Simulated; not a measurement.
**Single-point calculation of Ta₄N₄**

System: Ta₄N₄.
Method: RKS PBE0-D4/def2-TZVP.

The geometry comes from this level: PBE0-D4/def2-SVP. Figures and captions count atoms from 1; the log counts them from 0 in places.

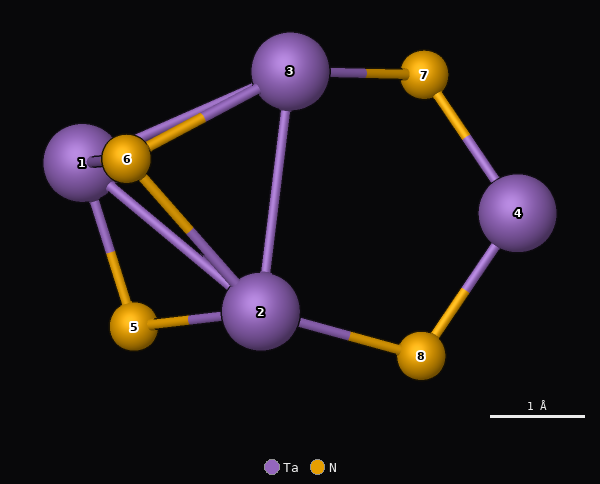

*The input geometry (ball-and-stick view, seen at a tilt; atoms are numbered from 1 in the order of the input). Sticks mark near contacts.*

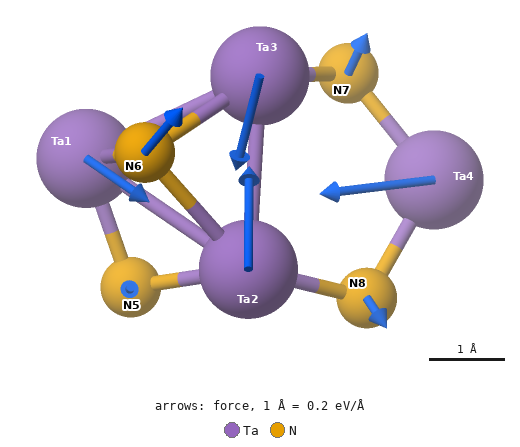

*Forces on the atoms as blue arrows (ball-and-stick view, seen at a tilt; atoms are numbered from 1 in the order of the input).*

The largest act on Ta2 (0.35 eV/Å); Ta4 (0.34 eV/Å); Ta3 (0.31 eV/Å); Ta1 (0.22 eV/Å), among others. The geometry is not a stationary point of this energy.

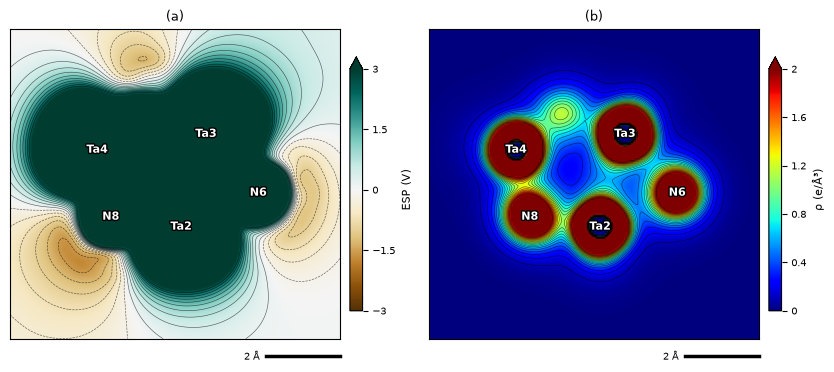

*(a) electrostatic potential; (b) electron density on the plane of atoms N6, Ta2 and N8.*

The section cuts through Ta and N sites. Ta–Ta (2.59 Å): ρ at the midpoint is about 0.6 e/Å³. Ta–N (1.92 Å): ρ at the midpoint is about 1.1 e/Å³. Ta–N (2.12 Å): ρ at the midpoint is about 0.67 e/Å³.

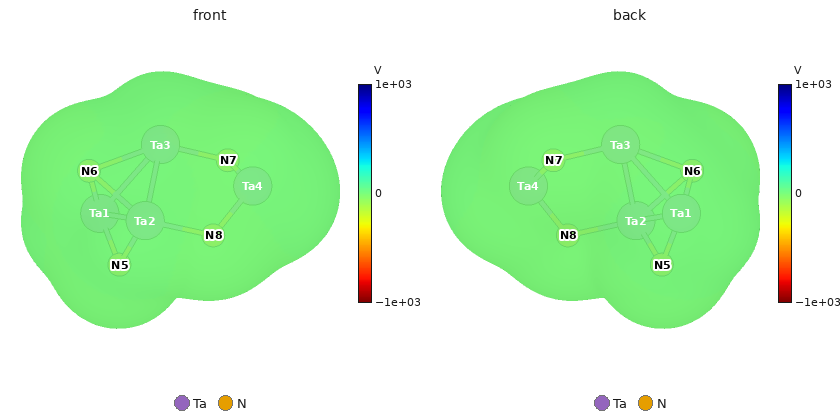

*The molecular electrostatic potential painted on the density surface at 0.002 e/bohr³, seen at a tilt and from behind; the colour scale runs from red (negative) to blue (positive).*

A positive charge is drawn to the negative regions and a negative charge to the positive ones.

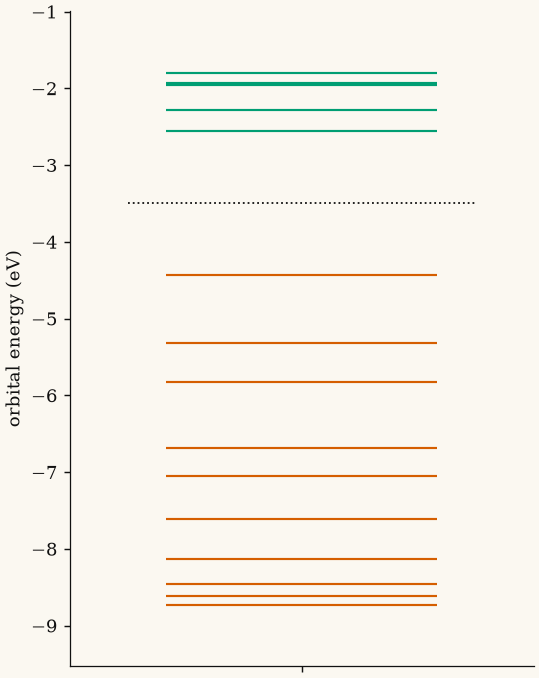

*Orbital energies near the frontier; the dotted line parts filled from empty levels, and levels within 0.02 eV of each other stand side by side.*

Highest filled −4.44 eV, lowest empty −2.56 eV, 1.88 eV apart.

The input and output of the run follow.

Input file
```yaml
crystal:
  periodic: [false, false, false]
  atoms:
    - {symbol: Ta, position_ang: [-2.188302, 0.004386, -0.549932]}
    - {symbol: Ta, position_ang: [0.375641, -0.916621, -0.803217]}
    - {symbol: Ta, position_ang: [-0.496375, -0.069912, 1.483102]}
    - {symbol: Ta, position_ang: [2.201009, 0.971922, 0.793075]}
    - {symbol: N, position_ang: [-0.958291, -0.097751, -1.922699]}
    - {symbol: N, position_ang: [-1.519659, -1.500365, 0.298666]}
    - {symbol: N, position_ang: [0.592906, 1.496604, 1.531271]}
    - {symbol: N, position_ang: [1.993080, 0.111727, -0.830255]}
basis:
  gaussian: {orbitals: def2-TZVP, initial_orbitals: start.molden}
hamiltonian: {xc: pbe0, dispersion: d4}
scf: {omitted_lower_state_checks: [starts]}
output: {forces: true, orbitals: {seedname: orbitals}}
```

Command:
```bash
dft run in.yaml --threads 4 --pin off --events-out ev --progress --plain --max-ram 4787MiB
```

What the program printed
```
Functional definition: PBE0
  name "PBE0"
  cite "Adamo & Barone, J. Chem. Phys. 110, 6158 (1999) doi:10.1063/1.478522"
  cite "Perdew, Burke & Ernzerhof, Phys. Rev. Lett. 77, 3865 (1996) doi:10.1103/PhysRevLett.77.3865"
  parent pbe
  parameter a = 0.25
  parameter kappa = 0.804
  parameter beta = 0.06672455060314922
  exchange = (1 - a)*pbe_x(kappa = kappa, mu = beta*pi^2/3) + a*exact_x
  correlation = pbe_c(beta = beta)
these checks for a lower state are left out or cut short: starts
2252 factors; their error is unknown
mean field evaluation 1: about -12158.3020 eV, gradient 1.6e2 eV
mean field evaluation 2: about -12162.5329 eV, gradient 4.4e0 eV
mean field evaluation 4: about -12162.6185 eV, gradient 2.2e-1 eV
mean field evaluation 8: about -12162.6187 eV, gradient 1.6e-5 eV
mean field -12162.61868687 eV, -446.9679926233 hartree, gradient 1.6e-5 eV, S^2 0.000000; 0 other end points of the search recorded, 0 dependent functions left out
the calculation of the forces begins
reference -12162.61872382 eV, -446.9679939815 hartree; 40, 40 occupied and 244, 244 virtual orbitals, 2252 factors
Total energy: -12162.94915577 eV, -446.9801371314 hartree
Atom 0 at    -2.188302     0.004386    -0.549932 Å, force     0.201889    -0.074432    -0.020411 eV/Å
Atom 1 at     0.375641    -0.916621    -0.803217 Å, force    -0.103936     0.273597     0.183784 eV/Å
Atom 2 at    -0.496375    -0.069912     1.483102 Å, force     0.042680     0.076446    -0.292904 eV/Å
Atom 3 at     2.201009     0.971922     0.793075 Å, force    -0.268808    -0.165775    -0.112383 eV/Å
Atom 4 at    -0.958291    -0.097751    -1.922699 Å, force    -0.001124     0.050681    -0.031437 eV/Å
Atom 5 at    -1.519659    -1.500365     0.298666 Å, force     0.044442    -0.066686     0.177103 eV/Å
Atom 6 at     0.592906     1.496604     1.531271 Å, force     0.003265    -0.036242     0.135194 eV/Å
Atom 7 at     1.993080     0.111727    -0.830255 Å, force     0.081592    -0.057588    -0.038946 eV/Å
Dipole moment:    -0.621570    -0.491902     0.345017 e Å
Checks for a lower state left out: starts
```

Summary

- outcome: converged
- total energy: −12162.9492 eV
- mean-field energy: −12162.6187 eV
- dispersion energy: −0.3304 eV
- SCF solution under orbital rotations: stable
- HOMO: −4.44 eV
- LUMO: −2.56 eV
- largest force (length of the vector): 0.346 eV/Å
- dipole moment: 4.15 D
- hardware: 4 threads of Arm Neoverse V1, 23 GiB of memory available, shared host
- wall time: 17 s (CPU time 66 s)
- peak memory: 1.4 GiB
